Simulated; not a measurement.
Single-point calculation, with input and output: BSiH5S2

System: BSiH5S2.
Method: RHF-MP2, frozen core/def2-QZVPP.

The geometry comes from this level: PBE0-D4/def2-TZVP.

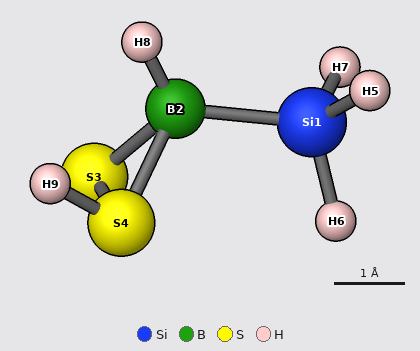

*The structure as given in the input (ball-and-stick view, seen at a tilt; atoms are numbered from 1 in the order of the input).*

**Key numbers**

| quantity | value |
| --- | --- |
| outcome | converged |
| total energy | −30267.1369 eV |
| mean-field energy | −30249.5402 eV |
| SCF solution under orbital rotations | stable |
| hardware | 2 threads of Arm Neoverse N1, 23 GiB of memory available, shared host |
| wall time | 48 s (CPU time 94 s) |
| peak memory | 2.1 GiB |

**The input**
```yaml
crystal:
  periodic: [false, false, false]
  atoms:
    - {symbol: Si, position_ang: [0.397717, 0.595718, -1.256648]}
    - {symbol: B, position_ang: [-0.168274, -0.662911, 0.201510]}
    - {symbol: S, position_ang: [1.075846, -0.963279, 1.609461]}
    - {symbol: S, position_ang: [-0.516759, 0.287017, 1.898850]}
    - {symbol: H, position_ang: [-0.747960, 1.083482, -2.077881]}
    - {symbol: H, position_ang: [1.081852, 1.790946, -0.680940]}
    - {symbol: H, position_ang: [1.358469, -0.071479, -2.181111]}
    - {symbol: H, position_ang: [-0.978353, -1.529075, 0.045031]}
    - {symbol: H, position_ang: [-1.414039, -0.576819, 2.424626]}
basis:
  gaussian: {orbitals: "def2-QZVPP.json"}
correlation: {method: mp2}
```

Launched with:
```bash
dft run in.yaml --threads 2 --pin off --events-out ev --progress --plain --max-ram 4352MiB
```

**What the program printed**
```
Functional definition: HF
  name "HF"
  cite "Fock, Z. Phys. 61, 126 (1930) doi:10.1007/BF01340294"
  parent pbe
  exchange = exact_x
  correlation = 0
2460 factors; integrals over basis functions are off by at most 1.0e-3 eV
mean field evaluation 1: about -30247.0416 eV, gradient 2.2e1 eV
mean field evaluation 2: about -30247.3015 eV, gradient 2.2e1 eV
mean field evaluation 4: about -30249.4755 eV, gradient 3.7e0 eV
mean field evaluation 8: about -30249.5397 eV, gradient 2.5e-1 eV
mean field -30249.54015800 eV, -1111.6500969316 hartree, gradient 3.2e-6 eV, S^2 0.000000; 0 other end points of the search recorded, 0 dependent functions left out
16 core orbitals not correlated: weight in the atoms' cores, before any rotation towards them, 1.000 or more for the frozen orbitals, at most 0.000 for the correlated occupied ones
reference -30249.54015800 eV, -1111.6500969316 hartree; 12, 12 occupied and 389, 389 virtual orbitals, 2460 factors
second order -17.59670092 eV of doubles, -0.00000000 eV of singles
Total energy: -30267.13685892 eV, -1112.2967637631 hartree
```
